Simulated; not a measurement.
# Te_F in Cs₂SiF₆: formation energy and charge states

Te on an F site (Te_F) in Cs₂SiF₆ (Fm3̄m), in a supercell of 72 atoms. The total energies were computed with PBEsol. Formation energies are given with chemical potentials of the pure elements. For F that is the F-rich limit. Other conditions shift all charge states alike, by an amount that depends on the compounds of Te too. Each straight piece belongs to one charge state, whose charge is the slope; dots mark the transition levels.

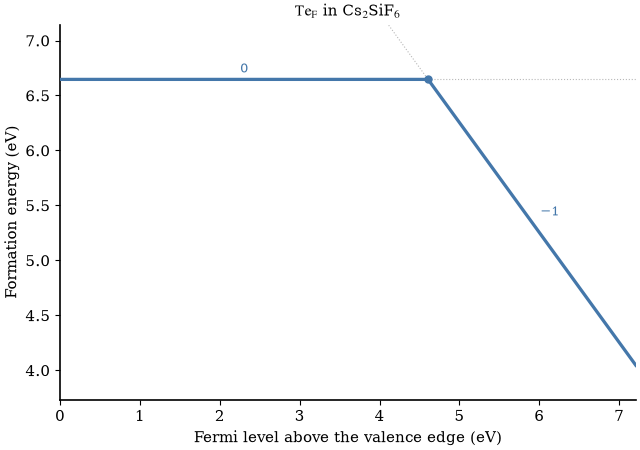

From the valence edge to the conduction edge the lowest charge state goes 0 → −1. The transition level is ε(0/−1) = 4.61 eV, counted from the valence edge.

| charge state | formation energy at the valence edge (eV) | at the conduction edge (eV) |
| --- | --- | --- |
| 0 | 6.65 | 6.65 |
| −1 | 11.25 | 4.05 |

Charge states from 0 to −1 were run. Charged states carry corrections for the periodic images and the potential's zero, of up to 0.21 eV. The gap of 7.21 eV is that of PBEsol, which is as a rule too small; with a hybrid functional levels can move by an eV or more too. Te is taken from the pure element. If one of its compounds is more stable under these conditions, the defect costs more, by the same amount in every charge state. Whether Cs₂SiF₆ takes this structure at room conditions isn't tested here.

Measured cost of this study's runs, whether or not they are used above, all on 4 threads of Arm Neoverse V2, shared host:

| run | level | formula | atoms | charge | k-mesh | cutoff | runs | wall time |
| --- | --- | --- | --- | --- | --- | --- | --- | --- |
| cell relaxation | PBEsol | Cs2SiF6 | 9 | 0 | 6×6×6 | 420 eV | 1 | 4.6 s |
| DFPT phonons | PBEsol | Cs2SiF6 | 9 | 0 | 5×5×5 | 420 eV | 1 | 87 s |
| SCF | PBEsol | Cs2SiF6 | 9 | 0 | 6×6×6 | 420 eV | 1 | 1.5 s |
| SCF | PBEsol | Cs2SiF6 | 72 | 0 | 1×1×1 | 420 eV | 1 | 8.1 s |
| relaxation of atoms | PBEsol | Cs2SiF6 | 72 | 0 | 1×1×1 | 420 eV | 2 | 15 to 88 s each |
| relaxation of atoms | PBEsol | Cs16Si8TeF47 | 72 | -1 | 1×1×1 | 420 eV | 1 | 3.2 min |
| relaxation of atoms | PBEsol, spin-polarised | Cs16Si8TeF47 | 72 | 0 | 1×1×1 | 420 eV | 1 | 8.6 min |
| relaxation of atoms and bands | PBEsol | Cs2SiF6 | 9 | 0 | 2×2×2 | 420 eV | 1 | 5 s |
| SCF, from a saved state | PBEsol | Cs16Si8TeF47 | 72 | -1 | 2×2×2 | 420 eV | 1 | 2.2 min |
| SCF, from a saved state | PBEsol, spin-polarised | Cs16Si8TeF47 | 72 | 0 | 2×2×2 | 420 eV | 1 | 38 min |
| SCF and fields at the nuclei, from a saved state | PBEsol, spin-polarised | Cs16Si8TeF47 | 72 | 0 | 2×2×2 | 420 eV | 1 | 5.8 min |
| SCF and bands | PBEsol | Cs2SiF6 | 9 | 0 | 4×4×4 | 420 eV | 1 | 5.5 s |
| place-levels (post-processing) | PBEsol | Cs16Si8TeF47 | 72 | 0 | – | – | 1 | 0.19 s |

Each time is that of one step. Some steps read the files of earlier runs, which need not all be listed here.
